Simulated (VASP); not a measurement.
## MnS: structure and properties in VASP

Wanted: the relaxed cell of MnS and its properties. The steps: magnetic order: ferromagnetic, magnetic order: antiferromagnetic within the cell, magnetic order: antiferromagnetic, q = (0, 0, 1/2), magnetic order: antiferromagnetic, q = (1/2, 1/2, 1/2), magnetic order: antiferromagnetic, q = (1/2, 1/2, 0), the orders side by side, relaxing cell and atoms (r2SCAN), single point with fields (r2SCAN), bands along the symmetry lines (r2SCAN), density of states (r2SCAN), field gradients at the nuclei (r2SCAN), volume scan with r2SCAN, fit for r2SCAN and ionic relaxation at fixed cell (r2SCAN), changed input. The start is a computed cell from the Materials Project.

Main program and level: VASP 6.6.1; r2SCAN, spin-polarised from a ferromagnetic start; plane waves and PAW (Mn_pv, S), in the first sound run; inputs show where later runs differ.

## (1) The starting structure

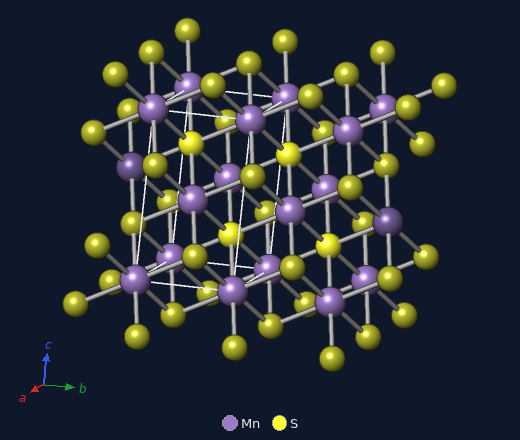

Start, viewed slightly off an axis; manganese light purple, sulfur yellow. 1×2×1 cells are drawn. Some periodic images of atoms are drawn too.

As a file:

```cif
data_structure
_symmetry_space_group_name_H-M 'P 1'
_symmetry_Int_Tables_number 1
_cell_length_a 3.6600
_cell_length_b 3.6600
_cell_length_c 6.3064
_cell_angle_alpha 90.000
_cell_angle_beta 106.869
_cell_angle_gamma 120.000
_cell_volume 68.93
loop_
_atom_site_label
_atom_site_type_symbol
_atom_site_fract_x
_atom_site_fract_y
_atom_site_fract_z
_atom_site_occupancy
Mn1 Mn 0.00000 0.00000 0.00000 1
Mn2 Mn 0.00000 0.50000 0.50000 1
S3 S 0.50000 0.75000 0.25000 1
S4 S 0.50000 0.25000 0.75000 1
```

## (2) Magnetic order: ferromagnetic

The properties of a magnet depend on its order, so a few collinear patterns are compared first on the cell as listed, beginning with all moments parallel. r2SCAN adds the kinetic-energy density, costs more than a GGA and is run with LASPH.

INCAR reads:

```
SYSTEM = MnS
PREC = Accurate
ENCUT = 400
EDIFF = 1E-06
NELM = 100
ISMEAR = 0
SIGMA = 0.05
LREAL = .FALSE.
ALGO = Normal
METAGGA = R2SCAN
LASPH = .TRUE.
NBANDS = 32
ISPIN = 2
MAGMOM = 4 4 0 0
LMAXMIX = 4
LORBIT = 11
LWAVE = .FALSE.
LCHARG = .FALSE.
KPAR = 8
ISIF = 2
```

POSCAR reads:

```
MnS
1.0
   -3.6599920274      0.0000000000      0.0000000000
    1.8299960137     -3.1696460735      0.0000000000
    1.8299960137      1.0565486912      5.9418405555
Mn S
2 2
Direct
    0.0000000000      0.0000000000      0.0000000000
    0.0000000000      0.5000000000      0.5000000000
    0.4999991000      0.7499995500      0.2499986500
    0.5000009000      0.2500004500      0.7500013500
```

KPOINTS reads:

```
Automatic mesh
0
Gamma
8 8 8
0 0 0
```

Potentials, in the order of the species: Mn_pv and S (PBE family, release 64).

Started as:

```bash
mpirun -np 8 vasp_std
```

The log of the run:

```text
[banner, memory and clock lines left out]
running    8 mpi-ranks, on    1 nodes
 distrk:  each k-point on    1 cores,    8 groups
 distr:  one band on    1 cores,    1 groups

 POSCAR found type information on POSCAR MnS
 POSCAR found :  2 types and       4 ions
|                                                                             |
|           W    W    AA    RRRRR   N    N  II  N    N   GGGG   !!!           |
|           W    W   A  A   R    R  NN   N  II  NN   N  G    G  !!!           |
|           W    W  A    A  R    R  N N  N  II  N N  N  G       !!!           |
|           W WW W  AAAAAA  RRRRR   N  N N  II  N  N N  G  GGG   !            |
|           WW  WW  A    A  R   R   N   NN  II  N   NN  G    G                |
|           W    W  A    A  R    R  N    N  II  N    N   GGGG   !!!           |
|                                                                             |
|     For optimal performance we recommend to set                             |
|       NCORE = 2 up to number-of-cores-per-socket                            |
|     NCORE specifies how many cores store one orbital (NPAR=cpu/NCORE).      |
|     This setting can greatly improve the performance of VASP for DFT.       |
|     The default, NCORE=1 might be grossly inefficient on modern             |
|     multi-core architectures or massively parallel machines. Do your        |
|     Unfortunately you need to use the default for GW and RPA                |
|     calculations (for HF NCORE is supported but not extensively tested      |
|     yet).                                                                   |
|                                                                             |

|                                                                             |
|               ----> ADVICE to this user running VASP <----                  |
|                                                                             |
|     You enforced a specific xc type in the INCAR file but a different       |
|     [... a line on the potential file left out ...]
|     I HOPE YOU KNOW WHAT YOU ARE DOING!                                     |
|                                                                             |

 LDA part: xc-table for (None), standard interpolation
 POSCAR, INCAR and KPOINTS ok, starting setup
 FFT: planning ... GRIDC
 FFT: planning ... GRID_SOFT
 FFT: planning ... GRID
 WAVECAR not read
 entering main loop
       N       E                     dE             d eps       ncg     rms          rms(c)
DAV:   1     0.322423108546E+03    0.32242E+03   -0.18215E+04  9024   0.110E+03
DAV:   2    -0.350049327213E+02   -0.35743E+03   -0.33619E+03  8824   0.347E+02
DAV:   3    -0.578324346797E+02   -0.22828E+02   -0.22485E+02 10088   0.961E+01
DAV:   4    -0.582419564888E+02   -0.40952E+00   -0.40917E+00  9048   0.133E+01
DAV:   5    -0.582497604746E+02   -0.78040E-02   -0.78036E-02  9928   0.196E+00    0.173E+01
DAV:   6    -0.494769092335E+02    0.87729E+01   -0.18884E+01  8928   0.436E+01    0.209E+01
DAV:   7    -0.497745510379E+02   -0.29764E+00   -0.17020E+00  8864   0.997E+00    0.123E+01
DAV:   8    -0.497311699940E+02    0.43381E-01   -0.26731E-01  9536   0.587E+00    0.704E+00
DAV:   9    -0.497379624941E+02   -0.67925E-02   -0.18461E-01  9352   0.366E+00    0.163E+00
DAV:  10    -0.497389786407E+02   -0.10161E-02   -0.28177E-02  9576   0.169E+00    0.572E-01
DAV:  11    -0.497399803185E+02   -0.10017E-02   -0.37020E-03  9624   0.437E-01    0.186E-01
DAV:  12    -0.497401261322E+02   -0.14581E-03   -0.42037E-04  8976   0.145E-01    0.910E-02
DAV:  13    -0.497401829164E+02   -0.56784E-04   -0.67624E-05  9360   0.539E-02    0.525E-02
DAV:  14    -0.497402221947E+02   -0.39278E-04   -0.77161E-06  9160   0.212E-02    0.265E-02
DAV:  15    -0.497402652845E+02   -0.43090E-04   -0.48522E-06  8864   0.172E-02    0.695E-03
DAV:  16    -0.497402653970E+02   -0.11250E-06   -0.85056E-07  5896   0.611E-03
   1 F= -.49740265E+02 E0= -.49739760E+02  d E =-.101083E-02  mag=     9.9172
```

The job ended after 95 s (8 MPI ranks of AMD EPYC 7R43, shared host; peak memory 2.1 GiB).

The logs omit lines about the potential files and the build; timing stands in the text.

Parts of OUTCAR (step 2):

```text
ion  position               nearest neighbor table
   1  0.000  0.000  0.000-   3 2.58   4 2.58   4 2.58   3 2.58   4 2.58   3 2.58
   2  0.000  0.500  0.500-   3 2.58   4 2.58   4 2.58   3 2.58   4 2.58   3 2.58
   3  0.500  0.750  0.250-   1 2.58   1 2.58   1 2.58   2 2.58   2 2.58   2 2.58
   4  0.500  0.250  0.750-   1 2.58   1 2.58   1 2.58   2 2.58   2 2.58   2 2.58

  LATTYP: Found a trigonal (rhomboedric) cell.
 ALAT       =     6.3063975243
 COS(alpha) =     0.8315901082

 Subroutine GETGRP returns: Found 12 space group operations
 (whereof 12 operations were pure point group operations)

The static configuration has the point symmetry D_3d.

 Found     65 irreducible k-points:

   k-points           NKPTS =     65   k-points in BZ     NKDIM =     65   number of bands    NBANDS=     32

   dimension x,y,z NGX =    24 NGY =   24 NGZ =   42
   dimension x,y,z NGXF=    48 NGYF=   48 NGZF=   84

   ENCUT  =  400.0 eV  29.40 Ry    5.42 a.u.   5.97  5.97 10.28*2*pi/ulx,y,z

   NELECT =      38.0000    total number of electrons

 k-points in reciprocal lattice and weights: Automatic mesh
   0.00000000  0.00000000  0.00000000       0.002
   0.12500000  0.00000000  0.00000000       0.012
   0.25000000  0.00000000  0.00000000       0.012
   0.37500000  0.00000000  0.00000000       0.012
   0.50000000  0.00000000  0.00000000       0.006
   0.00000000  0.12500000  0.00000000       0.012
   0.12500000  0.12500000  0.00000000       0.023
   0.25000000  0.12500000  0.00000000       0.023
   0.37500000  0.12500000  0.00000000       0.023
[...]
0.12500000  0.12500000  0.37500000       0.012
   0.00000000  0.00000000  0.50000000       0.002

 average (electrostatic) potential at core
       1 -73.5730       2 -73.5724       3 -87.7125       4 -87.7125

 E-fermi :   6.9695

 spin component 1
 k-point     1 :       0.0000    0.0000    0.0000
  band No.  band energies     occupation
    ...
     18       3.3709      1.00000
     19       3.8286      1.00000
     20       4.8216      1.00000
     21       4.8217      1.00000
     22       4.8703      1.00000
     23       7.0372      0.02781
     24       7.0374      0.02757
     25       9.2193      0.00000
     26      10.0229      0.00000
     27      12.5442      0.00000
    ...

 k-point     2 :       0.1250    0.0000    0.0000
  band No.  band energies     occupation
    ...
     20       4.1703      1.00000
     21       5.2691      1.00000
     22       5.3005      1.00000
     23       6.2774      1.00000
     24       6.4651      1.00000
     25      10.1310      0.00000
     26      10.8455      0.00000
     27      12.0328      0.00000
     28      13.4025      0.00000
     29      14.6920      0.00000
    ...

 k-point     3 :       0.2500    0.0000    0.0000
  band No.  band energies     occupation
    ...
     20       3.7572      1.00000
     21       5.1438      1.00000
     22       5.3231      1.00000
     23       6.0691      1.00000
     24       6.0843      1.00000
     25      10.0949      0.00000
     26      10.9560      0.00000
     27      13.0535      0.00000
     28      14.3083      0.00000
     29      14.4088      0.00000
    ...

 k-point     4 :       0.3750    0.0000    0.0000
  band No.  band energies     occupation
    ...
     20       3.7735      1.00000
     21       4.1701      1.00000
     22       4.3416      1.00000
     23       6.7570      1.00000
     24       6.7581      1.00000
     25       8.6898      0.00000
     26      10.4248      0.00000
     27      12.7800      0.00000
     28      13.1000      0.00000
     29      13.1494      0.00000
    ...

 k-point     5 :       0.5000    0.0000    0.0000
  band No.  band energies     occupation
    ...
     18       3.3682      1.00000
     19       3.4957      1.00000
     20       3.4976      1.00000
     21       3.8163      1.00000
     22       4.0478      1.00000
     23       7.0384      0.02574
     24       7.0440      0.01767
     25       7.9529      0.00000
     26      10.0831      0.00000
     27      12.4926      0.00000
    ...

 k-point     6 :       0.0000    0.1250    0.0000
  band No.  band energies     occupation
    ...
     20       4.4313      1.00000
     21       4.9398      1.00000
     22       5.2607      1.00000
     23       6.0632      1.00000
     24       6.7523      1.00000
     25      10.1363      0.00000
     26      10.7893      0.00000
     27      12.2311      0.00000
     28      13.1357      0.00000
     29      14.8083      0.00000
    ...

  Total        0.7591353      0.7591353      1.0135613      0.0000000      0.0000000      0.0000000
  in kB       17.6448459     17.6448459     23.5585580      0.0000000      0.0000000      0.0000000
  external PRESSURE =      19.6160833 kB  Pullay stress =       0.0000000 kB

  energy-cutoff  :      400.00
  volume of cell :       68.93
      direct lattice vectors                 reciprocal lattice vectors
    -3.659992027  0.000000000  0.000000000    -0.273224639 -0.157746319  0.112198680
     1.829996014 -3.169646074  0.000000000     0.000000000 -0.315492638  0.056099340
     1.829996014  1.056548691  5.941840555     0.000000000  0.000000000  0.168298020

 POSITION                                       TOTAL-FORCE (eV/Angst)
 -----------------------------------------------------------------------------------
      0.00000      0.00000      0.00000         0.000000     -0.000000      0.000000
      1.83000     -1.05655      2.97092         0.000000     -0.000000     -0.000000
      0.00000     -2.11310      1.48545        -0.000000      0.000000      0.000000
     -0.00000      0.00000      4.45639        -0.000000      0.000000      0.000000
 -----------------------------------------------------------------------------------
    total drift:                                0.000000      0.000000      0.000000

  FREE ENERGIE OF THE ION-ELECTRON SYSTEM (eV)
  ---------------------------------------------------
  free  energy   TOTEN  =       -49.7402653970 eV

  energy  without entropy=      -49.7392545636  energy(sigma->0) =      -49.73975998

 total charge
# of ion       s       p       d       tot
------------------------------------------
    1        0.225   6.170   4.907  11.302
    2        0.225   6.170   4.907  11.302
    3        1.310   2.486   0.000   3.796
    4        1.310   2.486   0.000   3.796
--------------------------------------------------
tot          3.071  17.312   9.814  30.196

 magnetization (x)
# of ion       s       p       d       tot
------------------------------------------
    1        0.051   0.039   4.385   4.474
    2        0.051   0.039   4.385   4.474
    3        0.030   0.110   0.000   0.141
    4        0.030   0.110   0.000   0.141
--------------------------------------------------
tot          0.163   0.298   8.769   9.230

[... 6 further parts left out ...]
```

The PAW data sets were made with PBE, which is usual practice but a small mismatch for other functionals.

Numbers from this step:

```yaml
scf_cycles: 16
electrons: 38
bands: 32
irreducible_k_points: 65
symmetry_operations: 12
free_energy_toten: -49.74 eV
energy_at_zero_smearing: -49.74 eV
fermi_energy: 6.970 eV
pressure: 1.962 GPa
moment_of_the_cell_from_the_last_line_of_the_log: 9.917 μB
metallic: yes
```

Spin moment in the PAW sphere by atom:

| atom | spin moment in the PAW sphere (μB) |
| --- | --- |
| Mn1 | 4.47 |
| Mn2 | 4.47 |
| S3 | 0.14 |
| S4 | 0.14 |

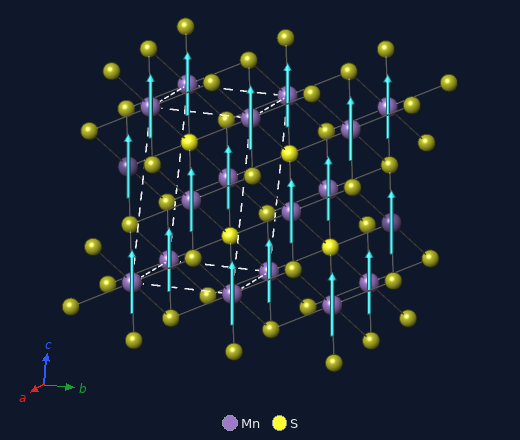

Spin moment in the PAW sphere as arrows, the longest 4.47 μB. Up and down stand for the sign. Arrows give size and sign along the axis of quantisation, drawn up and down the page. 1×2×1 cells are drawn. Some periodic images of atoms are drawn too.

The run ends ferromagnetic with a largest moment of 4.47 μB, and the mesh shows no gap.

[end of part 1 of 8]

[Lines on the potential files, build, host, timing and source positions are cut from VASP's logs without a mark.]

[Logs are printed without paths, hosts, clocks, repeated set-up lines and the standing remarks that a program may print on its own settings, such as how far it seeks lower states.]

[Hosts, paths, dates, database ids (printed as entryN), source tags and the programs' standing remarks are cut or masked in the printed files.]

[A measured line is paired with the nearest computed mode of its activity, which favours agreement.]

[In band tables of VASP the shares of atoms and orbitals are scaled to a sum of 1 inside the atoms' spheres.]
